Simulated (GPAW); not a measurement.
# Energy mapping worked by hand: GdSe

Aim: get Heisenberg couplings of GdSe from the energies of collinear orders, with pencil and paper, and test them on an order left out of the fit.

Program: GPAW 26.7.0. Level of theory: PBE with U = 6 eV on Gd f; plane waves with GPAW's PAW setups, scalar-relativistic. Results are calculated unless marked as measured.

### Step 1. Starting point

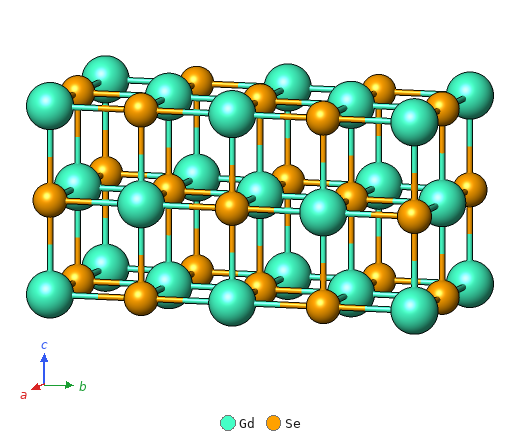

Start, viewed slightly off an axis; gadolinium teal, selenium orange. 1×2×1 cells are drawn. This picture shows the conventional cell, with its axes. Some periodic images of atoms are drawn too.

As a file:

```cif
data_structure
_symmetry_space_group_name_H-M 'P 1'
_symmetry_Int_Tables_number 1
_cell_length_a 4.0807
_cell_length_b 4.0807
_cell_length_c 4.0807
_cell_angle_alpha 60.000
_cell_angle_beta 60.000
_cell_angle_gamma 60.000
_cell_volume 48.05
loop_
_atom_site_label
_atom_site_type_symbol
_atom_site_fract_x
_atom_site_fract_y
_atom_site_fract_z
_atom_site_occupancy
Gd1 Gd 0.00000 0.00000 0.00000 1
Se2 Se 0.50000 0.50000 0.50000 1
```

### Step 2. The parallel order

All energies count from this run. A Hubbard U of customary size acts on the open shell; it was not fitted to this crystal.

Input file order1.py:

```python
import json
import numpy as np
from ase import Atoms
from ase.parallel import paropen, parprint
from gpaw import GPAW

atoms = Atoms(['Gd', 'Se'],
    cell=[[0.0, 2.8855, 2.8855],
         [2.8855, 0.0, 2.8855],
         [2.8855, 2.8855, 0.0]],
    scaled_positions=[[0.0, 0.0, 0.0],
         [0.5, 0.5, 0.5]],
    pbc=True,
    magmoms=[7.0, 0.0])
atoms.calc = GPAW(mode={'name': 'pw', 'ecut': 700},
    xc='PBE',
    kpts={'size': (8, 8, 8), 'gamma': True},
    occupations={'name': 'fermi-dirac', 'width': 0.05},
    convergence={'density': 1e-05, 'energy': 1e-05},
    maxiter=200,
    setups={'Gd': ':f,6.0'},
    symmetry={'tolerance': 1e-4},
    txt='order1.txt')
e = atoms.get_potential_energy(force_consistent=True)
res = {'free_energy': e, 'energy_sigma0': atoms.get_potential_energy(), 'fermi_energy': atoms.calc.get_fermi_level()}
res['moments'] = atoms.get_magnetic_moments().tolist()
res['total'] = atoms.get_magnetic_moment()
parprint('site moments (muB):', np.round(res['moments'], 3))
parprint(f"total moment: {res['total']:.3f} muB")
parprint(f'free energy: {e:.6f} eV')
atoms.calc.write('order1.gpw')
n = atoms.calc.get_pseudo_density()
up, down = (atoms.calc.get_pseudo_density(spin=i) for i in (0, 1))
np.savez('grids.npz', density=n, spin=up - down)
with paropen('results.json', 'w') as f:
    json.dump(res, f)
```

The run is started by

```
$ OMP_NUM_THREADS=1 mpirun -n 4 gpaw python order1.py > order1.log
```

Log:

```text
site moments (muB): [ 6.999 -0.029]
total moment: 7.247 muB
free energy: -20.667634 eV

--- order1.txt ---
Input parameters:
  mode=PW(ecut=700),
  convergence={'density': 1e-05, 'energy': 1e-05},
  kpts=MonkhorstPack(size=(8, 8, 8), gamma=True),
  maxiter=200,
  occupations=Occupations(name='fermi-dirac', width=0.05),
  setups={'Gd': ':f,6.0'},
  symmetry=Symmetry(tolerance=0.0001),
  xc=XC(name='PBE')

[...]
|          8 |         2.051 |     1.000 |        10.943 |     0.012 |
[...]
|         18 |        11.097 |     0.001 |        13.670 |     0.000 |
|         19 |        11.097 |     0.001 |        13.670 |     0.000 |
|         20 |        11.270 |     0.000 |        13.670 |     0.000 |
|        ... |               |           |               |           |
|         22 |        23.375 |     0.000 |        24.214 |     0.000 |

No gap
No difference between direct/indirect transitions

[key lines of the parts left out:]
Free energy:     -20.667634
Converged in 12 steps
dipole moment: (-32.228661, -32.228661, -32.228661)  # |e|*Ang
Fermi level: 10.724
```

Wall time 13 s (4 MPI ranks of Intel Xeon 6975P-C (Granite Rapids), shared host); peak memory 0.88 GiB; 50 s of CPU time.

Spin moment in the augmentation sphere by atom:

| atom | spin moment in the augmentation sphere (μB) |
| --- | --- |
| Gd1 | 7.00 |
| Se2 | -0.03 |

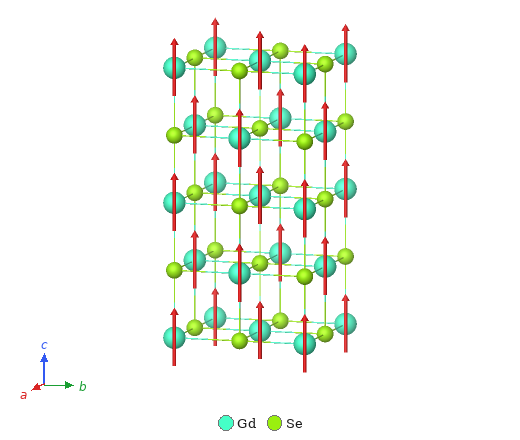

Spin moment in the augmentation sphere as arrows, the longest 7.00 μB. Up and down stand for the sign. Arrows give size and sign along the axis of quantisation, drawn up and down the page. 1×1×2 conventional cells are drawn. Some periodic images of atoms are drawn too.

Read from the output:

```yaml
magnetization: 7.247 μB
final_state: ferromagnetic
```

After 12 cycles the largest moment stands at 7.00 μB.

### Step 3. The orders used for the fit

The other orders were run with the same settings, on meshes that hold the same points. Free energies (smearing 0.05 eV, its entropy term included) are divided by the number of Gd atoms; q is in fractions of the reciprocal vectors of the first run's cell.

| order | atoms | mesh | free energy (eV) | eV per Gd | largest moment (μB) |
| --- | --- | --- | --- | --- | --- |
| F + | 2 | 8×8×8 | -20.6676 | -20.6676 | 7.00 |
| AF q=(0,0,1/2) +- | 4 | 8×8×4 | -41.3775 | -20.6888 | 7.02 |

### Step 4. Counting neighbours

With E = −Σ J e_i·e_j over ordered pairs of unit vectors, turning a neighbour from parallel to opposed costs 2J a Gd atom. So an order lies 2 Σ n J over the parallel one, n being the opposed neighbours in each shell.

| shell | distance (Å) | neighbours | opposed in AF q=(0,0,1/2) +- | opposed in AF q=(0,1/2,1/2) +- |
| --- | --- | --- | --- | --- |
| J1 | 4.08 | 12 | 6 | 8 |
| J2 | 5.77 | 6 | 6 | 0 |

Only J1 is kept.

### Step 5. Solving

```
2 × 6 × J1 = -21.14 meV    (AF q=(0,0,1/2) +-)
J1 = -1.76 meV
```

### Step 6. The test

The couplings now give the orders that were left out:

```
2 × 8 × (-1.76) = -28.16 meV    (AF q=(0,1/2,1/2) +-)
```

The runs themselves:

| order | atoms | mesh | free energy (eV) | eV per Gd | largest moment (μB) | over the parallel order (meV) | foretold (meV) |
| --- | --- | --- | --- | --- | --- | --- | --- |
| AF q=(0,1/2,1/2) +- | 4 | 8×4×8 | -41.3349 | -20.6674 | 6.98 | +0.20 | -28.16 |

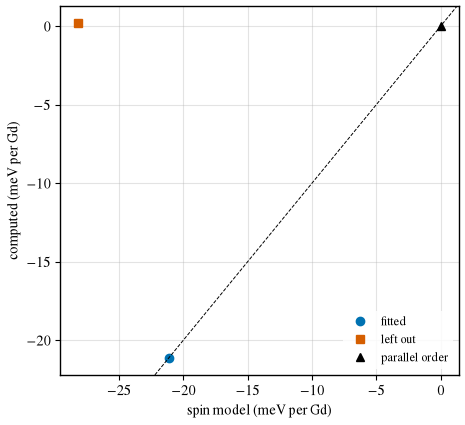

Computed energies of the orders against the model; the dashed line marks agreement.

### Step 7. One more shell

The miss asks for the next shell, which takes one more order into the fit and leaves none for a test.

```
2 × 6 × J1 + 2 × 6 × J2 = -21.14 meV    (AF q=(0,0,1/2) +-)
2 × 8 × J1 = +0.20 meV    (AF q=(0,1/2,1/2) +-)
J1 = +0.01 meV
J2 = -1.77 meV
```

### Step 8. Mean-field temperature

```
gain of AF q=(0,0,1/2) +- over disorder = (12 − 2 × 6) × (+0.01) + (6 − 2 × 6) × (-1.77) = 10.6 meV
T = 2 × 10.6 / (3 × 0.08617) = 82 K
```

### Step 9. Outcome

```json
{
 "J1 (Gd–Gd at 4.08 Å)": "-1.76 meV",
 "largest miss on the orders left out": "28 meV",
 "J1 with 2 shells": "0.01 meV",
 "J2 with 2 shells": "-1.77 meV",
 "mean-field ordering temperature": "82 K"
}
```

**Reading.** The model misses the order left out by 28 meV, 133 % of the span of the orders, so it fails: these couplings alone don't describe the crystal. With the next shell added the couplings are J1 = +0.01 and J2 = -1.77 meV, untested. The first dropped shell that the test feels is J2 at 5.77 Å. The site moments spread by 0.47 % over the orders. In a metal couplings reach far, and the mesh was not tested. The couplings are effective ones: further shells with opposed neighbours are folded into them or show in the miss. Mean field overstates the temperature of the model, and classical spins understate it for small quantum spins, by up to the factor (S+1)/S: about 1.3 for a moment of this size. A miss or a match within these factors says little. The f shell is half filled, so the spin-only picture is fair.

[Logs and program files are shortened in this print: banners, set-up blocks, solver, clock and traceback lines can be left out without a mark of their own.]

[Logs are printed without paths, hosts, clocks, repeated set-up lines and the standing remarks that a program may print on its own settings, such as how far it seeks lower states.]

[Hosts, paths, dates, database ids (printed as entryN), source tags and the programs' standing remarks are cut or masked in the printed files.]

[Where a cell is said to come from a database of computed structures, the database is the Materials Project.]
